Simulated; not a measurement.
## Single-point calculation of Cs

- system: Cs (P2₁/m, 2 atoms in the cell)
- method: DFT PBEsol, scalar-relativistic, plane waves, PAW, no spin polarisation

The structure derives from a Materials Project entry. Figures and captions count atoms from 1; the log counts them from 0 in places.

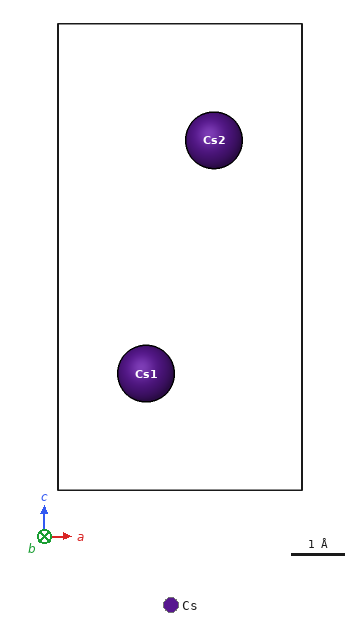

Figure 1. The structure (ball-and-stick view of the cell of the calculation, along the b axis; atoms are numbered from 1 in the order of the input). Near neighbours in the crystal (not all of them lie inside the picture): Cs has 8 Cs at 4.82 to 5.34 Å.

Input
```yaml
crystal:
  lattice:
    - [5.3387975146, 0.0, 0.0]
    - [-2.6693987573, 4.6235342733, 0.0]
    - [0.0, 0.0, 8.8428376252]
  atoms:
    - { symbol: Cs, position: [0.360757142, 0.7964375226, 0.25] }
    - { symbol: Cs, position: [0.639242858, 0.2035624774, 0.75] }
basis:
  ecutwfc: 420
kpoints:
  mp_grid: { grid: [12, 12, 6] }
hamiltonian:
  xc: pbesol
scf:
  occupations: { method: gaussian, width: 0.15 }
output:
  forces: true
  stress: true
  eigenvalues: true
```

Hardware: 1 thread of Intel Xeon @ 2.90GHz (Ice Lake), 64 GiB of memory available, shared host.

Command:
```bash
dft run input.yaml --threads 1 --pin off --max-ram 2048MiB --backend cpu --events-out ev --progress --plain --runs-dir out
```

The program's output
```
Engine: dft, x86_64-unknown-linux-gnu
Pseudopotentials: kind: paw
Pseudopotential: Cs, paw, valence charge 9, recommended cutoff 420 eV (normal), Cs.paw
Functional definition: PBEsol
  exchange = pbesol_x
  correlation = pbesol_c
Crystal: 2 atoms, lattice volume = 218.278 Å³
Basis set: ecut = 420 eV, 4271 PW (Γ), exchange–correlation on 72×72×120 points (8 copies of the dense FFT grid, shifted against one another)
Bands: 13, of which v1, the nominal top of the filled ones, is band 9 counted from 1 (8 counted from 0)
Symmetry: 4 space group operations
Space group: P21/m (ITA 11), of the structure as read, at distance tolerance 6.0e-5 Å
k-points: 296 of 864
Non-local potential: Cs, projectors of the file, l = 0: 3, l = 1: 2, l = 2: 2, l = 3: 2
PAW form: soft (Blöchl's): semilocal exchange-correlation on the pseudo side does not see the compensation charge
PAW frozen core: Cs, regenerated for the run's functional, and the local potential with it (the file was generated under x = pbe(κ = 0.804, μ = 0.2195149727645171), c = pbe(β = 0.06672455060314922))
PAW one-centre angular grid: Cs, 194 points (default); XC on 64 Gauss nodes
Initial density: superposition of atomic densities (neutral atoms: chi_scale 0, normalization atom), corrected by the library's trained network
Initial wavefunctions: pseudopotential atomic-orbital guess
Functional: x = pbesol(κ = 0.804, μ = 0.12345679012345678), c = pbesol(β = 0.046)
SCF iter   1: F=—  HF=-11171.563461 eV  |F-HF|=—  |Δ(HF+E_count)|=         —  Δρ=6.28e-4  dr2=8.03e-4  ethr=1.77e-3  ⟨swp⟩=6.4  Hψ=24903  notcnv=0
preconditioner: auto → Kerker (q_TF=auto, 1.800 Å⁻¹)  [metal: Δε(μ)=0.007 eV  Ē_g=1.685 eV  σ=0.150 eV  W_gap=0.03  n_scr=22 (ndim 8)  ℏωp=3.6 eV  f_vac=0.000  D(μ)=2.55/eV (n_scr^D=10)]
SCF iter   2: F=—  HF=-11171.563973 eV  |F-HF|=—  |Δ(HF+E_count)|=   5.12e-4  Δρ=3.87e-4  dr2=3.92e-4  ethr=4.46e-6  ⟨swp⟩=2.3  Hψ=9002  notcnv=0
SCF iter   3: F=—  HF=-11171.564258 eV  |F-HF|=—  |Δ(HF+E_count)|=   2.85e-4  Δρ=1.09e-4  dr2=7.43e-5  ethr=2.18e-6  ⟨swp⟩=2.8  Hψ=6640  notcnv=0
SCF iter   4: F=—  HF=-11171.564298 eV  |F-HF|=—  |Δ(HF+E_count)|=   4.02e-5  Δρ=4.58e-5  dr2=1.83e-5  ethr=4.13e-7  ⟨swp⟩=1.7  Hψ=4114  notcnv=0
SCF iter   5: F=—  HF=-11171.564300 eV  |F-HF|=—  |Δ(HF+E_count)|=   2.26e-6  Δρ=1.75e-5  dr2=8.59e-7  ethr=1.02e-7  ⟨swp⟩=2.1  Hψ=4809  notcnv=0
SCF iter   6: F=-11171.564301 eV  HF=-11171.564301 eV  |F-HF|=4.86e-8  |Δ(HF+E_count)|=   4.43e-7  Δρ=3.66e-6  dr2=3.90e-8  ethr=5.56e-10  ⟨swp⟩=4.7  Hψ=23215  notcnv=0
SCF 1 converged in 6 iterations: F = -11171.564301 eV  dr2 = 3.90e-8
  greatest PAW one-centre occupation: 0.931 electrons in one spin orbital (limit 2), on the Cs atom at site 1 (counted from 0), in its partial waves of l = 0
```

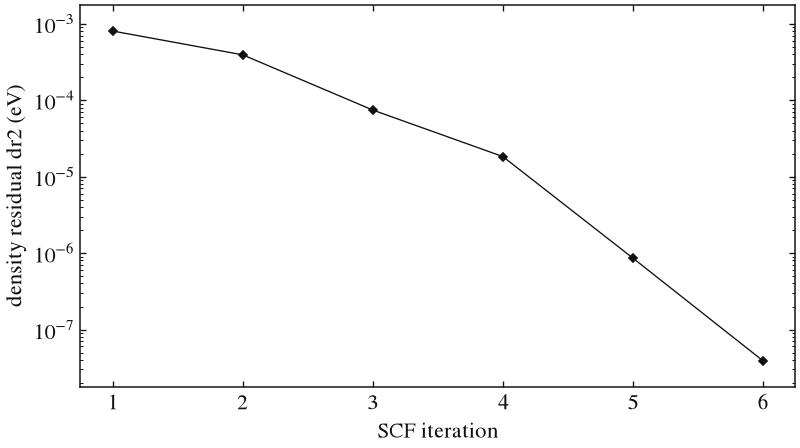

Figure 2. Convergence of the self-consistent field: density residual dr2 against the SCF iteration. The residual falls at every step.

```
SCF converged after 6 iterations
Free energy (F): -11171.564301 eV
Harris-Foulkes:  -11171.564301 eV  (|F-HF|=4.86e-8)
Internal energy: -11171.535665 eV  (E = F + TS)
E sigma→0 (E₀):  -11171.549983 eV
Entropy (-TS):   -0.028636 eV (-14.318 meV/atom)
Fermi energy:    2.374709 eV
--- Per-component energies (eV) ---
  E_band       = -181.290692
  E_kinetic    = 281.940179
  E_local      = -774.792692  (includes V_loc(G=0)·N_el)
  E_nonlocal   = 62.609937
  E_hartree    = 270.610339
  E_xc         = -342.606404
  E_vxc        = -248.555434  (∫ρ·V_xc dr)
  E_paw        = -9967.167936  (= ΣΔE_a)
  E_vpaw       = -43.712321  (= ΣTr[D̂ρ^β])
  E_aug_tail   = -0.000003  (compensation charges beyond the density's cutoff)
  E_ewald      = -702.417406
  E_core_change = 0.288320  (= ΣΔE_core)
  E_smearing   = -0.028636  (= −TS)
  E_closure    = 0.000000  (closes the sum)
  Σ components = -11171.564301   (vs F -11171.564301, Δ=0.00e0)
--- Forces (eV/Å), atoms counted from 1 ---
  atom   1  Cs    -0.01059338    -0.06537577     0.00000000
  atom   2  Cs     0.01059338     0.06537577     0.00000000
  max |Σ_I F_I| component: 1.39e-17 eV/Å
--- Stress (GPa, compression-positive) ---
       -0.113859       0.057631      -0.000000
        0.057631       0.053126       0.000000
       -0.000000       0.000000       0.126984
  P = ⅓ Tr σ = 0.0221 GPa (0.221 kbar)
--- Band table (eV; the first three rows and the last of 296) ---
  k-point 0: bands = ["-21.4751", "-21.4626", "-8.3892", "-8.2028", "-8.1892", "-8.1750", "-8.1737", "-8.1588", "0.6400", "2.3345", "3.1505", "4.3945", "4.7992"]
  k-point 1: bands = ["-21.4743", "-21.4635", "-8.3757", "-8.2089", "-8.1881", "-8.1755", "-8.1751", "-8.1667", "0.7158", "2.1020", "3.3475", "4.3566", "4.8227"]
  k-point 2: bands = ["-21.4720", "-21.4657", "-8.3385", "-8.2375", "-8.1853", "-8.1789", "-8.1769", "-8.1753", "0.9345", "1.6829", "3.6699", "4.2085", "4.8013"]
  k-point 295: bands = ["-21.4633", "-21.4633", "-8.3205", "-8.3205", "-8.2673", "-8.2673", "-8.1993", "-8.1993", "2.6901", "2.6901", "3.0457", "3.0457", "4.1896"]
```

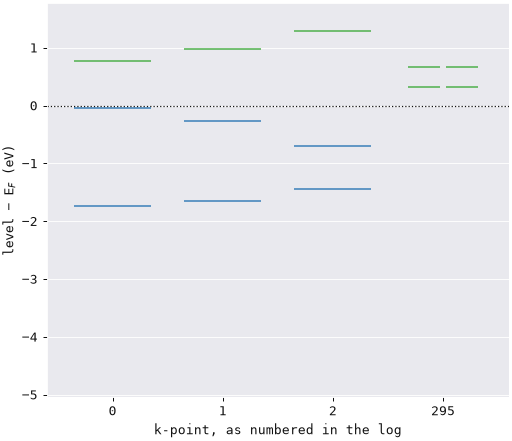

Figure 3. Kohn–Sham levels near the Fermi level (dotted) at the few k-points that the log prints; levels within 0.02 eV of each other stand side by side. The system is metallic on the full mesh.

Key numbers

```json
{"quantity": "outcome", "value": "converged"}
{"quantity": "space group (tolerance 0.01 Å)", "value": "P2₁/m (11)"}
{"quantity": "electrons treated", "value": "18"}
{"quantity": "free energy", "value": "−11171.5643 eV"}
{"quantity": "Fermi energy", "value": "2.375 eV"}
{"quantity": "gap on the k-point mesh", "value": "none (metallic)"}
{"quantity": "pressure", "value": "0.02 GPa"}
{"quantity": "largest force (length of the vector)", "value": "0.066 eV/Å"}
{"quantity": "wall time", "value": "30 s"}
{"quantity": "peak memory", "value": "1 GiB"}
```
